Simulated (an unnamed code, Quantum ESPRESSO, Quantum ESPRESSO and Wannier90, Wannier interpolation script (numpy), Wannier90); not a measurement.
## PdRh: spin Hall conductivity from Wannier functions

How well does PdRh turn a charge current into a spin current?

Main program and level: Quantum ESPRESSO and Wannier90; PBE, plane waves, spinors with spin–orbit coupling; Wannier interpolation.

In doubt: a PseudoDojo file used here is known to give poor structures and forces, which bears on pressures, cells, forces and phonons.

## Step 1: Starting point

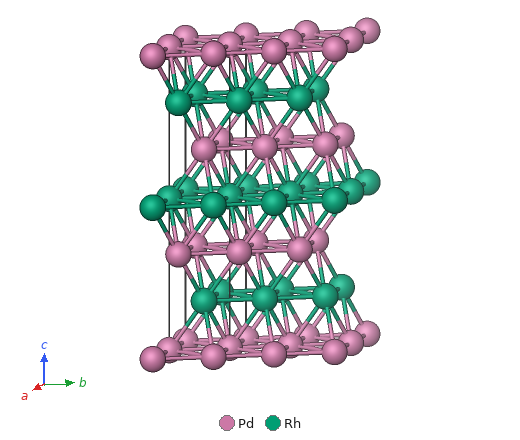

The cell as given, slightly off an axis (palladium pink, rhodium teal). 2×3×1 cells are drawn. This picture shows the conventional cell, with its axes. Some periodic images of atoms are drawn too.

Coordinates:

```cif
data_structure
_symmetry_space_group_name_H-M 'P 1'
_symmetry_Int_Tables_number 1
_cell_length_a 4.7690
_cell_length_b 4.7690
_cell_length_c 4.7690
_cell_angle_alpha 33.620
_cell_angle_beta 33.620
_cell_angle_gamma 33.620
_cell_volume 29.62
loop_
_atom_site_label
_atom_site_type_symbol
_atom_site_fract_x
_atom_site_fract_y
_atom_site_fract_z
_atom_site_occupancy
Pd1 Pd 0.00000 0.00000 0.00000 1
Rh2 Rh 0.50000 0.50000 0.50000 1
```

The cell is taken from the Materials Project. The cell comes from a database of computed structures and need not be a phase that has been made.

## Step 2: SCF on spinors

Without spin–orbit coupling the spin Hall conductivity of a non-magnetic crystal vanishes, so the run uses two-component states. It also sets the energy scale for the windows of the Wannier step.

scf.in reads:

```
&control
  calculation = 'scf', prefix = 'w', outdir = './tmp', pseudo_dir = './pseudo'
/
&system
  ibrav = 0, nat = 2, ntyp = 2
  ecutwfc = 75
  occupations = 'smearing', smearing = 'fd', degauss = 0.003675
  nbnd = 55
  noncolin = .true., lspinorb = .true.
/
&electrons
  conv_thr = 1e-09, mixing_beta = 0.4, mixing_mode = 'plain', electron_maxstep = 100
/
CELL_PARAMETERS angstrom
 1.37921497 0.79629014 4.49524605
 -1.37921497 0.79629014 4.49524605
 0.00000000 -1.59258027 4.49524605
ATOMIC_SPECIES
 Pd 1.0 Pd.upf
 Rh 1.0 Rh.upf
ATOMIC_POSITIONS crystal
 Pd 0.00000000 0.00000000 0.00000000
 Rh 0.50000000 0.50000000 0.50000000
K_POINTS automatic
 9 9 9 0 0 0
```

On the command line:

```
OMP_NUM_THREADS=1 mpirun -n 4 pw.x -nk 4 -in scf.in > scf.out
```

The program printed:

```text
[excerpt: banner, timings and solver notes left out]
Program PWSCF v.7.5 starts
     bravais-lattice index     =            0
     lattice parameter (alat)  =       9.0121  a.u.
     unit-cell volume          =     199.8962 (a.u.)^3
     number of atoms/cell      =            2
     number of atomic types    =            2
     number of electrons       =        35.00
     number of Kohn-Sham states=           55
     kinetic-energy cutoff     =      75.0000  Ry
     charge density cutoff     =     300.0000  Ry
     scf convergence threshold =      1.0E-09
     mixing beta               =       0.4000
     number of iterations used =            8  plain     mixing
     Exchange-correlation= PBE
                           (   1   4   3   4   0   0   0)
     Non magnetic calculation with spin-orbit
     celldm(1)=   9.012141  celldm(2)=   0.000000  celldm(3)=   0.000000
     celldm(4)=   0.000000  celldm(5)=   0.000000  celldm(6)=   0.000000
     crystal axes: (cart. coord. in units of alat)
               a(1) = (   0.289203   0.166971   0.942593 )
               a(2) = (  -0.289203   0.166971   0.942593 )
               a(3) = (   0.000000  -0.333943   0.942593 )
     reciprocal axes: (cart. coord. in units 2 pi/alat)
               b(1) = (  1.728889  0.998175  0.353634 )
               b(2) = ( -1.728889  0.998175  0.353634 )
               b(3) = (  0.000000 -1.996349  0.353634 )
     PseudoPot. # 1 for Pd read from file:
     ./pseudo/Pd.upf
     Pseudo is Norm-conserving + core correction, Zval = 18.0
     Generated using ONCVPSP code by D. R. Hamann
     PseudoPot. # 2 for Rh read from file:
     ./pseudo/Rh.upf
     Pseudo is Norm-conserving + core correction, Zval = 17.0
     Generated using ONCVPSP code by D. R. Hamann
     atomic species   valence    mass     pseudopotential
     Pd               18.00     1.00000     Pd( 1.00)
     Rh               17.00     1.00000     Rh( 1.00)
     12 Sym. Ops., with inversion, found
   Cartesian axes
     site n.     atom                  positions (alat units)
         1        Pd     tau(   1) = (   0.0000000   0.0000000   0.0000000  )
         2        Rh     tau(   2) = (   0.0000000   0.0000000   1.4138900  )
     number of k points=    85  Fermi-Dirac smearing, width (Ry)=  0.0037
                       cart. coord. in units 2pi/alat
        k(    1) = (   0.0000000   0.0000000   0.0000000), wk =   0.0013717
        k(    2) = (   0.0000000  -0.2218166   0.0392927), wk =   0.0082305
[... cut ...]
   -28.5222 -28.5222 -28.4024 -28.4024 -24.8055 -24.8055 -24.7130 -24.7130
    15.3744  15.3744  15.5221  15.5221  15.9691  15.9691  16.6721  16.6721
    17.4049  17.4049  17.9535  17.9535  18.0727  18.0727  18.3977  18.3977
    19.0369  19.0369  19.8695  19.8695  20.1428  20.1428  20.9050  20.9050
    34.1814  34.1814  35.1336  35.1336  36.2342  36.2342  37.6663  37.6663
    38.0157  38.0157  40.3993  40.3993  40.6907  40.6907  43.0269
          k =-0.0000 0.0000 0.4715 (  2184 PWs)   bands (ev):
   -64.1795 -64.1795 -58.1817 -58.1817 -32.9198 -32.9198 -28.6315 -28.6315
   -28.5187 -28.5187 -28.3253 -28.3253 -24.7547 -24.7547 -24.6222 -24.6222
    14.3614  14.3614  14.7494  14.7494  17.0165  17.0165  17.1935  17.1935
    17.5866  17.5866  17.6270  17.6270  17.7682  17.7682  18.0833  18.0833
    18.7168  18.7168  18.9060  18.9060  19.6481  19.6481  19.8301  19.8301
    33.7265  33.7265  35.7280  35.7280  37.5798  37.5798  38.4475  38.4475
    43.3766  43.3766  43.4379  43.4379  43.5271  43.5273  43.7596
          k =-0.0000 1.7745 0.1572 (  2189 PWs)   bands (ev):
   -64.1754 -64.1754 -58.1755 -58.1755 -32.9302 -32.9302 -28.6537 -28.6537
   -28.5190 -28.5190 -28.3483 -28.3483 -24.7630 -24.7630 -24.6551 -24.6551
    14.8368  14.8368  15.0359  15.0359  16.6705  16.6705  16.8656  16.8656
    17.3950  17.3950  17.7560  17.7560  17.8048  17.8048  18.2790  18.2790
    18.6021  18.6021  19.0721  19.0721  19.8212  19.8212  20.2331  20.2331
    34.5895  34.5895  35.3781  35.3781  37.4951  37.4951  38.4267  38.4267
    40.6810  40.6810  41.1566  41.1566  42.4712  42.4712  43.3574
     the Fermi energy is    20.1964 ev
!    total energy              =    -505.50764687 Ry
     estimated scf accuracy    <          1.9E-10 Ry
     smearing contrib. (-TS)   =      -0.00254670 Ry
     internal energy E=F+TS    =    -505.50510017 Ry
     The total energy is F=E-TS. E is the sum of the following terms:
     one-electron contribution =    -136.01823859 Ry
     hartree contribution      =      91.97375441 Ry
     xc contribution           =     -80.14062631 Ry
     ewald contribution        =    -381.31998968 Ry
     convergence has been achieved in  13 iterations
     XML data file, charge density, pseudopotentials, collected wavefunctions
     Called by init_run:
     Called by electrons:
     Called by c_bands:
     Called by *egterg:
     Called by h_psi:
                                        0.00s GPU  (     875 calls)
     General routines
     Parallel routines
=------------------------------------------------------------------------------=
   JOB DONE.
=------------------------------------------------------------------------------=
=------------------------------------------------------------------------------=
   JOB DONE.
=------------------------------------------------------------------------------=
```

Run time: 3.5 min. Hardware: 4 MPI ranks of Arm Neoverse V2, shared host.

This step gave:

```yaml
fermi_energy: 20.20 eV
```

The run, held to time reversal, converged; its Fermi energy lies at 20.20 eV on this program's zero.

## Step 3: Reference path

A path that lies mostly off the mesh serves as the test of the interpolation.

bands.in reads:

```
&control
  calculation = 'bands', prefix = 'w', outdir = './tmp', pseudo_dir = './pseudo', verbosity = 'low'
/
&system
  ibrav = 0, nat = 2, ntyp = 2
  ecutwfc = 75
  occupations = 'smearing', smearing = 'fd', degauss = 0.003675
  nbnd = 55
  noncolin = .true., lspinorb = .true.
/
&electrons
  conv_thr = 1e-09, mixing_beta = 0.4, mixing_mode = 'plain', electron_maxstep = 100, diago_full_acc = .true.
/
CELL_PARAMETERS angstrom
 1.37921497 0.79629014 4.49524605
 -1.37921497 0.79629014 4.49524605
 0.00000000 -1.59258027 4.49524605
ATOMIC_SPECIES
 Pd 1.0 Pd.upf
 Rh 1.0 Rh.upf
ATOMIC_POSITIONS crystal
 Pd 0.00000000 0.00000000 0.00000000
 Rh 0.50000000 0.50000000 0.50000000
K_POINTS crystal_b
6
 0.00000000 0.00000000 0.00000000 10
 0.50000000 0.50000000 0.50000000 10
 0.81241416 0.18758584 0.50000000 10
 0.50000000 -0.18758584 0.18758584 10
 0.50000000 0.00000000 -0.00000000 10
 0.00000000 0.00000000 0.00000000 10
```

On the command line:

```
OMP_NUM_THREADS=1 mpirun -n 4 pw.x -nk 4 -in bands.in > bands.out
```

The program printed:

```text
[excerpt: banner, timings and solver notes left out]
[banner, memory and clock lines left out]
     bravais-lattice index     =            0
     lattice parameter (alat)  =       9.0121  a.u.
     unit-cell volume          =     199.8962 (a.u.)^3
     number of atoms/cell      =            2
     number of atomic types    =            2
     number of electrons       =        35.00
     number of Kohn-Sham states=           55
     kinetic-energy cutoff     =      75.0000  Ry
     charge density cutoff     =     300.0000  Ry
     Exchange-correlation= PBE
[...]
-64.1797 -64.1797 -58.1811 -58.1811 -32.9222 -32.9222 -28.6831 -28.6831
   -28.4712 -28.4712 -28.3256 -28.3256 -24.7420 -24.7420 -24.6213 -24.6213
    12.8811  12.8811  14.7336  14.7336  16.9814  16.9814  17.2214  17.2214
    17.3665  17.3665  17.3745  17.3745  17.5760  17.5760  19.0687  19.0687
    19.0949  19.0949  20.4059  20.4059  20.5814  20.5814  21.0694  21.0694
    27.7951  27.7951  36.2372  36.2372  36.9840  36.9840  40.7989  40.7989
    41.2119  41.2119  41.6945  41.6945  41.9093  41.9093  41.9333
     XML data file, pseudopotentials, collected wavefunctions
                                        0.00s GPU  (     526 calls)
                                        0.00s GPU  (     526 calls)
```

The job ended after 63 s (4 MPI ranks; 4.2 min of CPU time).

## Step 4: Non-self-consistent run

This interface needs every point of a uniform mesh, without symmetry, and many empty states for the outer window.

nscf.in reads:

```
&control
  calculation = 'nscf', prefix = 'w', outdir = './tmp', pseudo_dir = './pseudo', verbosity = 'low'
/
&system
  ibrav = 0, nat = 2, ntyp = 2
  ecutwfc = 75
  occupations = 'smearing', smearing = 'fd', degauss = 0.003675
  nbnd = 90
  noncolin = .true., lspinorb = .true.
  nosym = .true., noinv = .true.
/
&electrons
  conv_thr = 1e-09, mixing_beta = 0.4, mixing_mode = 'plain', electron_maxstep = 100, diago_full_acc = .true.
/
CELL_PARAMETERS angstrom
 1.37921497 0.79629014 4.49524605
 -1.37921497 0.79629014 4.49524605
 0.00000000 -1.59258027 4.49524605
ATOMIC_SPECIES
 Pd 1.0 Pd.upf
 Rh 1.0 Rh.upf
ATOMIC_POSITIONS crystal
 Pd 0.00000000 0.00000000 0.00000000
 Rh 0.50000000 0.50000000 0.50000000
K_POINTS crystal
216
 0.0000000000 0.0000000000 0.0000000000 0.00462963
 0.0000000000 0.0000000000 0.1666666667 0.00462963
 0.0000000000 0.0000000000 0.3333333333 0.00462963
 ... (the rest of the uniform mesh)
```

On the command line:

```
OMP_NUM_THREADS=1 mpirun -n 4 pw.x -nk 4 -in nscf.in > nscf.out
```

The program printed:

```text
[excerpt: banner, timings and solver notes left out]
[banner, memory and clock lines left out]
     bravais-lattice index     =            0
     lattice parameter (alat)  =       9.0121  a.u.
     unit-cell volume          =     199.8962 (a.u.)^3
     number of atoms/cell      =            2
     number of atomic types    =            2
     number of electrons       =        35.00
     number of Kohn-Sham states=           90
     kinetic-energy cutoff     =      75.0000  Ry
     charge density cutoff     =     300.0000  Ry
[...]
Dense  grid:    17567 G-vectors     FFT dimensions: (  50,  50,  50)
     The potential is recalculated from file :
     ./tmp/w.save/charge-density
     Starting wfcs are   38 randomized atomic wfcs +   52 random wfcs
     Band Structure Calculation
     End of band structure calculation
     Number of k-points >= 100: set verbosity='high' to print the bands.
     the Fermi energy is    20.1821 ev
     (compare with:    20.1964 eV, computed in scf)
     XML data file, pseudopotentials, collected wavefunctions
                                        0.00s GPU  (    1905 calls)
                                        0.00s GPU  (    1905 calls)
```

The job ended after 8.6 min (4 MPI ranks).

## Step 5: Overlaps, projections and spin matrices

Overlaps between neighbouring points give spreads and the position operator; the spin matrices serve the spin current.

pw2wan.in reads:

```
&inputpp
  outdir = './tmp', prefix = 'w', seedname = 'w'
  write_mmn = .true., write_amn = .true., write_spn = .true., spn_formatted = .true.
/
```

On the command line:

```
OMP_NUM_THREADS=1 mpirun -n 4 pw2wannier90.x -in pw2wan.in > pw2wannier90.out
```

The program printed:

```text
[excerpt: banner, timings and solver notes left out]
[banner, memory and clock lines left out]
     Reading nscf_save data
     ./tmp/w.save/
     IMPORTANT: XC functional enforced from input :
     Exchange-correlation= PBE
                           (   1   4   3   4   0   0   0)
     Any further DFT definition will be discarded
     Please, verify this is what you really want
     Reading collected, re-writing distributed wavefunctions
      Spin CASE ( non-collinear )
  Wannier mode is: standalone
  -----------------
  *** Reading nnkp
  -----------------
[...]
0.000000    0.000000    0.000000  1  1  1    1.000000
[... cut ...]
  *** Compute  A projections
  Number of local k points =      216
  AMN calculated
  ---------------
  *** Compute  M
  ---------------
  Number of local k points =      216
  MMN calculated
  ------------------
  *** Compute  Spin
  ------------------
  Number of local k points =      216
  SPIN calculated
  *** Orbital terms are not computed
  *** SHC terms are not computed
  ----------------
  *** Write bands
  ----------------
  *** Plot info is not printed
  *** Parity info is not printed
  ------------
  *** Stop pp
  ------------
     Internal routines:
     Internal routines:
```

Wall time 88 s (4 MPI ranks); 5.9 min of CPU time.

## Step 6: Another try

This run tests a mistake that is easy to make.

w.win reads:

```
num_wann = 36
num_bands = 74
exclude_bands = 1-16
dis_win_max = 21.2
dis_froz_max = 20.2
dis_num_iter = 100
dis_conv_tol = 1e-7
dis_mix_ratio = 0.8
num_iter = 0
conv_tol = 1e-6
conv_window = 4
num_print_cycles = 50
guiding_centres = true
spinors = true
spn_formatted = true
write_u_matrices = true
begin projections
f=0.000000,0.000000,0.000000:s;p;d
f=0.500000,0.500000,0.500000:s;p;d
end projections
begin unit_cell_cart
ang
 1.37921497 0.79629014 4.49524605
 -1.37921497 0.79629014 4.49524605
 0.00000000 -1.59258027 4.49524605
end unit_cell_cart
begin atoms_frac
Pd 0.00000000 0.00000000 0.00000000
Rh 0.50000000 0.50000000 0.50000000
end atoms_frac
mp_grid = 6 6 6
begin kpoints
 0.0000000000 0.0000000000 0.0000000000
 0.0000000000 0.0000000000 0.1666666667
 0.0000000000 0.0000000000 0.3333333333
 ... (the rest of the uniform mesh)
end kpoints
```

On the command line:

```
OMP_NUM_THREADS=1 wannier90.x w > wannier90_bad.out
```

The program printed:

```text
[excerpt: banners, tables of k-points and intermediate centres left out]
                                    SYSTEM
                                    ------
                              Lattice Vectors (Ang)
                    a_1     1.379215   0.796290   4.495246
                    a_2    -1.379215   0.796290   4.495246
                    a_3     0.000000  -1.592580   4.495246
                   Unit Cell Volume:      29.62157  (Ang^3)
                        Reciprocal-Space Vectors (Ang^-1)
                    b_1     2.277812   1.315095   0.465913
                    b_2    -2.277812   1.315095   0.465913
                    b_3    -0.000000  -2.630191   0.465913
 *----------------------------------------------------------------------------*
 |   Site       Fractional Coordinate          Cartesian Coordinate (Ang)     |
 +----------------------------------------------------------------------------+
 | pd   1   0.00000   0.00000   0.00000   |    0.00000   0.00000   0.00000    |
 | rh   1   0.50000   0.50000   0.50000   |    0.00000   0.00000   6.74287    |
 *----------------------------------------------------------------------------*
                                ------------
                                K-POINT GRID
[... cut ...]
 +----------------------------------------------------------------------------+
 |                    Distance to Nearest-Neighbour Shells                    |
 |                    ------------------------------------                    |
 |          Shell             Distance (Ang^-1)          Multiplicity         |
 |          -----             -----------------          ------------         |
 +----------------------------------------------------------------------------+
 | The b-vectors are chosen automatically                                     |
 | The following shells are used:                       1,  2                 |
 +----------------------------------------------------------------------------+
 |                        Shell   # Nearest-Neighbours                        |
 |                        -----   --------------------                        |
 |                          1               2                                 |
 |                          2               6                                 |
 +----------------------------------------------------------------------------+
 | Completeness relation is fully satisfied [Eq. (B1), PRB 56, 12847 (1997)]  |
 +----------------------------------------------------------------------------+
 |                  b_k Vectors (Ang^-1) and Weights (Ang^2)                  |
 |                  ----------------------------------------                  |
 |            No.         b_k(x)      b_k(y)      b_k(z)        w_b           |
 |            ---        --------------------------------     --------        |
 +----------------------------------------------------------------------------+
 |                           b_k Directions (Ang^-1)                          |
 |                           -----------------------                          |
 |            No.           x           y           z                         |
 |            ---        --------------------------------                     |
 +----------------------------------------------------------------------------+
 Starting a new Wannier90 calculation ...
 Reading overlaps from w.mmn
 Reading projections from w.amn
 *------------------------------- DISENTANGLE --------------------------------*
 +----------------------------------------------------------------------------+
 |                              Energy  Windows                               |
 |                              ---------------                               |
 |                   Outer:   12.88108  to   21.20000  (eV)                   |
 |                   Inner:   12.88108  to   20.20000  (eV)                   |
 +----------------------------------------------------------------------------+
 Error at k-point    1 ndimwin 24 num_wann 36
 Exiting.......
 dis_windows: Energy window contains fewer states than number of target WFs
 (rank: 0)
```

The program refused the input before any cycle.

The program's message: “dis_windows: Energy window contains fewer states than number of target WFs”

The fault put into the input: an outer window too narrow for the functions.

The subspace is picked from the outer window, which must hold at least as many states as functions at every k-point. Its top has to go up.

[end of part 1 of 3]

[Logs and program files are shortened in this print: banners, set-up blocks, solver, clock and traceback lines can be left out without a mark of their own.]

[Logs are printed without paths, hosts, clocks, repeated set-up lines and the standing remarks that a program may print on its own settings, such as how far it seeks lower states.]

[Hosts, paths, dates, database ids (printed as entryN), source tags and the programs' standing remarks are cut or masked in the printed files.]

[Where a cell is said to come from a database of computed structures, the database is the Materials Project.]

[Lattice constants of own cells that a recipe calls measured were typed without a cited source.]
